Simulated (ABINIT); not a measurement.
## A GW chain in ABINIT: TlBr (Pm-3m)

How does a plane-wave GW calculation on TlBr (Pm-3m) run from the first input to the gap?

Method: PBE and many-body steps on it, plane waves, in ABINIT 10.8.3.

## Step 1: The structure

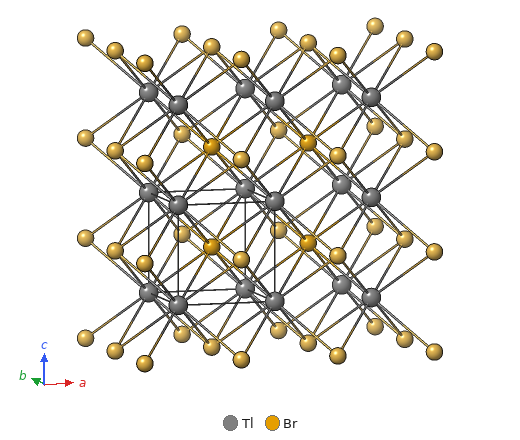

Start, viewed slightly off an axis; thallium grey, bromine orange. 2×1×2 cells are drawn. Some periodic images of atoms are drawn too.

Structure file:

```cif
data_structure
_symmetry_space_group_name_H-M 'P 1'
_symmetry_Int_Tables_number 1
_cell_length_a 3.9800
_cell_length_b 3.9800
_cell_length_c 3.9800
_cell_angle_alpha 90.000
_cell_angle_beta 90.000
_cell_angle_gamma 90.000
_cell_volume 63.04
loop_
_atom_site_label
_atom_site_type_symbol
_atom_site_fract_x
_atom_site_fract_y
_atom_site_fract_z
_atom_site_occupancy
Tl1 Tl 0.00000 0.00000 0.00000 1
Br2 Br 0.50000 0.50000 0.50000 1
```

The cell and positions come from the Crystallography Open Database and are kept as given unless a step says otherwise. Spin-orbit coupling is left out unless a step names it.

## Step 2: Ground state

This step: ABINIT 10.8.3; DFT, PBE, plane waves, norm-conserving pseudopotentials.

The ground-state density comes first.

run.abi reads:

```
acell 3*1.0 Angstrom
rprim 
  3.980000000000 0.000000000000 0.000000000000
  0.000000000000 3.980000000000 0.000000000000
  0.000000000000 0.000000000000 3.980000000000
ntypat 2
znucl 81 35
natom 2
typat 1 2
xred 
  0.000000000000 0.000000000000 0.000000000000
  0.500000000000 0.500000000000 0.500000000000
pp_dirpath "pseudos"
pseudos "Tl.upf, Br.upf"
ecut 34
ngkpt 6 6 6
nshiftk 1
shiftk 0 0 0
kptopt 1
chksymbreak 0
nband 24
occopt 1
tolvrs 1e-10
nstep 60
prtwf 0
optforces 0
optstress 0
indata_prefix "in"
outdata_prefix "out"
tmpdata_prefix "tmp"
```

Started as:

```
$ OMP_NUM_THREADS=1 mpirun -n 8 abinit run.abi > log
```

Numbers of over 12 decimals in the logs are rounded to 6 here.

Output:

```text
.Version 10.8.3 of ABINIT. v10.8.2 released Aug 2026.

 Symmetries : space group Pm -3 m (#221); Bravais cP (primitive cubic)
================================================================================
 Values of the parameters that define the memory need of the present run
     intxc =       0    ionmov =       0      iscf =       7    lmnmax =       7
     lnmax =       7     mgfft =      40  mpssoang =       4    mqgrid =    3001
     natom =       2  nloc_mem =       1    nspden =       1   nspinor =       1
    nsppol =       1      nsym =      48    n1xccc =    2501    ntypat =       2
    occopt =       1   xclevel =       2
-    mband =          24        mffmem =           1         mkmem =           3
       mpw =        4052          nfft =       64000          nkpt =          20
================================================================================
  Rough estimation (10% accuracy) of disk space for files :
================================================================================

--------------------------------------------------------------------------------
------------- Echo of variables that govern the present computation ------------
--------------------------------------------------------------------------------
 -outvars: echo values of preprocessed input variables --------
            acell      1.8897261259E+00  1.8897261259E+00  1.8897261259E+00 Bohr

      chksymbreak           0
             ecut      3.40000000E+01 Hartree
-          fftalg         312

              ixc     -101130
              kpt      0.00000000E+00  0.00000000E+00  0.00000000E+00
                       1.66666667E-01  0.00000000E+00  0.00000000E+00
                       3.33333333E-01  0.00000000E+00  0.00000000E+00
                       5.00000000E-01  0.00000000E+00  0.00000000E+00
                       1.66666667E-01  1.66666667E-01  0.00000000E+00
                       3.33333333E-01  1.66666667E-01  0.00000000E+00
                       5.00000000E-01  1.66666667E-01  0.00000000E+00
                       3.33333333E-01  3.33333333E-01  0.00000000E+00
                       5.00000000E-01  3.33333333E-01  0.00000000E+00
   [... 9 further rows ...]
                       5.00000000E-01  5.00000000E-01  3.33333333E-01
                       5.00000000E-01  5.00000000E-01  5.00000000E-01
         kptrlatt        6    0    0      0    6    0      0    0    6
          kptrlen      4.51266599E+01
P           mkmem           3
            natom           2
            nband          24
            ngfft          40      40      40
             nkpt          20
            nstep          60
             nsym          48
           ntypat           2
              occ      2.000000  2.000000  2.000000  2.000000  2.000000  2.000000
                       2.000000  2.000000  2.000000  2.000000  2.000000  2.000000
                       2.000000  2.000000  2.000000  2.000000  2.000000  2.000000
                       2.000000  0.000000  0.000000  0.000000  0.000000  0.000000
        optforces           0
        optstress           0
            prtwf           0
            rprim      3.9800000000E+00  0.0000000000E+00  0.0000000000E+00
[...]
spgroup         221

           tolvrs      1.00000000E-10

             xred      0.0000000000E+00  0.0000000000E+00  0.0000000000E+00
[...]
znucl       81.00000   35.00000

================================================================================

 chkinp: Checking input parameters for consistency.

================================================================================
== DATASET  1 ==================================================================
-   mpi_nproc: 8, omp_nthreads: 1 (-1 if OMP is not activated)

--- !DatasetInfo
iteration_state: {dtset: 1, }
dimensions: {natom: 2, nkpt: 20, mband: 24, nsppol: 1, nspinor: 1, nspden: 1, mpw: 4052, }
cutoff_energies: {ecut:  34.0, pawecutdg:  -1.0, }
electrons: {nelect:   3.80000000E+01, charge:   0.00000000E+00, occopt:   1.00000000E+00, tsmear:   1.00000000E-02, }

 Real(R)+Recip(G) space primitive vectors, cartesian coordinates (Bohr,Bohr^-1):
 R(1)=  7.5211100  0.0000000  0.0000000  G(1)=  0.1329591  0.0000000  0.0000000
 R(2)=  0.0000000  7.5211100  0.0000000  G(2)=  0.0000000  0.1329591  0.0000000
 R(3)=  0.0000000  0.0000000  7.5211100  G(3)=  0.0000000  0.0000000  0.1329591
 Unit cell volume ucvol=  4.2544735E+02 bohr^3
 Angles (23,13,12)=  9.00000000E+01  9.00000000E+01  9.00000000E+01 degrees

 getcut: wavevector=  0.0000  0.0000  0.0000  ngfft=  40  40  40
         ecut(hartree)=     34.000   => boxcut(ratio)=   2.02616

--- Pseudopotential description ------------------------------------------------
- Tl Generated using ONCVPSP code by D. R. Hamann
- 81.00000  21.00000  220201                  znucl, zion, pspdat
12 -101130 3 -1 2026                          pspcod,pspxc,lmax,lloc,mmax
     nproj     2     2     2     1
  pspatm : epsatm=   25.91746799
         --- l  ekb(1:nproj) -->
[...]
3    7.670230
 pspatm: atomic psp has been read  and splines computed

- Br Generated using ONCVPSP code by D. R. Hamann
- 35.00000  17.00000  171031                  znucl, zion, pspdat
12 -101130 2 -1 1098                          pspcod,pspxc,lmax,lloc,mmax
     nproj     2     2     2     0
  pspatm : epsatm=   32.00824270
         --- l  ekb(1:nproj) -->
[...]
2   -9.090900   -4.055053
 pspatm: atomic psp has been read  and splines computed

   2.20117701E+03                                ecore*ucvol(ha*bohr**3)
--------------------------------------------------------------------------------

_setup2: Arith. and geom. avg. npw (full set) are    4029.292    4029.272

================================================================================

--- !BeginCycle
iteration_state: {dtset: 1, }
solver: {iscf: 7, nstep: 60, nline: 4, wfoptalg: 0, }
tolerances: {tolvrs: 1.00E-10, }

     iter   Etot(hartree)      deltaE(h)  residm     vres2
 ETOT  1  -326.29565021150    -3.263E+02 2.630E-01 9.633E+01
 ETOT  2  -326.49110814108    -1.955E-01 1.140E-02 8.344E+00
 ETOT  3  -326.49341046282    -2.302E-03 1.004E-03 2.155E-01
 ETOT  4  -326.49345603919    -4.558E-05 1.602E-03 8.047E-02
 ETOT  5  -326.49346659537    -1.056E-05 3.218E-04 1.979E-03
 ETOT  6  -326.49346737207    -7.767E-07 5.520E-04 8.226E-05
 ETOT  7  -326.49346738454    -1.247E-08 1.319E-04 8.915E-07
 ETOT  8  -326.49346738471    -1.643E-10 4.111E-04 1.951E-08
 ETOT  9  -326.49346738471    -3.638E-12 1.088E-04 9.113E-10
 ETOT 10  -326.49346738471     2.444E-12 2.340E-04 1.681E-11

 At SCF step   10       vres2   =  1.68E-11 < tolvrs=  1.00E-10 =>converged.

--- !ResultsGS
iteration_state: {dtset: 1, }
comment   : Summary of ground state results
lattice_vectors:
- [  7.5211100,   0.0000000,   0.0000000, ]
- [  0.0000000,   7.5211100,   0.0000000, ]
- [  0.0000000,   0.0000000,   7.5211100, ]
lattice_lengths: [   7.52111,    7.52111,    7.52111, ]
lattice_angles: [ 90.000,  90.000,  90.000, ] # degrees, (23, 13, 12)
lattice_volume:   4.2544735E+02
convergence: {deltae:  2.444E-12, res2:  1.681E-11, residm:  2.340E-04, diffor:  0.000E+00, }
etotal    :  -3.26493467E+02
entropy   :   0.00000000E+00
fermie    :   1.40602578E-01
cartesian_stress_tensor: null
pressure_GPa: null
xred      :
- [  0.0000E+00,   0.0000E+00,   0.0000E+00, Tl]
- [  5.0000E-01,   5.0000E-01,   5.0000E-01, Br]
cartesian_forces: null
force_length_stats: {min: null, max: null, mean: null, }

 Integrated electronic density in atomic spheres:
 ------------------------------------------------
 Atom  Sphere_radius  Integrated_density
    1        2.00000         17.33463539
    2        2.00000         14.19170026
================================================================================

 ----iterations are completed or convergence reached----

 Mean square residual over all n,k,spin=   87.046E-08; max=  23.395E-05
 reduced coordinates (array xred) for    2 atoms
       0.000000000000      0.000000000000      0.000000000000
       0.500000000000      0.500000000000      0.500000000000
 rms dE/dt=  0.0000E+00; max dE/dt=  0.0000E+00; dE/dt below (all hartree)
    1       0.000000000000      0.000000000000      0.000000000000
    2       0.000000000000      0.000000000000      0.000000000000

 cartesian coordinates (angstrom) at end:
    1      0.000000     0.000000     0.000000
    2      1.990000     1.990000     1.990000
 length scales=  1.889726125908  1.889726125908  1.889726125908 bohr
              =  1.000000000000  1.000000000000  1.000000000000 angstroms
 prteigrs : about to open file out_EIG
 Fermi (or HOMO) energy (hartree) =   0.14060   Average Vxc (hartree)=  -0.34822
 Eigenvalues (hartree) for nkpt=  20  k points:
 kpt#   1, nband= 24, wtk=  0.00463, kpt=  0.0000  0.0000  0.0000 (reduced coord)
  -4.46988   -2.45276   -2.45276   -2.45276   -2.04517   -2.04517   -2.04517   -2.04516
  -2.04516   -0.36422   -0.23094   -0.23094   -0.22448   -0.22448   -0.22448   -0.03016
   0.09279    0.09279    0.09279    0.39857    0.39857    0.40627    0.40627    0.40627
 prteigrs : prtvol=0 or 1, do not print more k-points.

--- !EnergyTerms
iteration_state     : {dtset: 1, }
comment             : Components of total free energy in Hartree
kinetic             :  1.32442376936394E+02
hartree             :  9.21343225457668E+01
xc                  : -5.66693693132428E+01
Ewald energy        : -1.75759259554774E+02
psp_core            :  5.17379419602164E+00
local_psp           : -2.81665086809098E+02
non_local_psp       : -4.21502453857751E+01
total_energy        : -3.26493467384707E+02
total_energy_eV     : -8.88433984779487E+03
band_energy         : -4.66096688406452E+01

== END DATASET(S) ==============================================================
================================================================================

 -outvars: echo values of variables after computation  --------
           etotal     -3.2649346738E+02
            nband          24
             nkpt          20
          spgroup         221
 [... the other variables as echoed above ...]

 Calculation completed.
```

The job ended after 19 s (8 MPI ranks of Intel Xeon Platinum 8259CL at 2.50GHz (Skylake/Cascade Lake), shared host; peak memory 0.63 GiB; 2.5 min of CPU time).

This step gave:

- total energy: -8884.3398 eV
- gap: 1.863 eV
- k of the valence top: 0.5, 0, 0
- k of the conduction bottom: 0.5, 0, 0
- least direct gap: 1.863 eV

The gap is direct, at (0.500, 0.000, 0.000).

(Continued in part 2 of 3.)

[Paths, hosts, dates, memory and timing lines, banners, echoed tables and standing remarks are left out of the program output.]

[Logs are printed without paths, hosts, clocks, repeated set-up lines and the standing remarks that a program may print on its own settings, such as how far it seeks lower states.]

[Runs of the session that timed out or met a known fault of the program may be left out.]

[Hosts, paths, dates, database ids (printed as entryN), source tags and the programs' standing remarks are cut or masked in the printed files.]

[G0W0 gaps are taken among the corrected bands and points alone; a level outside them can change the order at an edge.]

[Where the unnamed code stands beside ABINIT at settings called matched, ABINIT's density can come from a denser mesh and the files from another edition; pairs whose starting gaps differed by over 0.03 eV were left out, so agreement reads better than it is.]
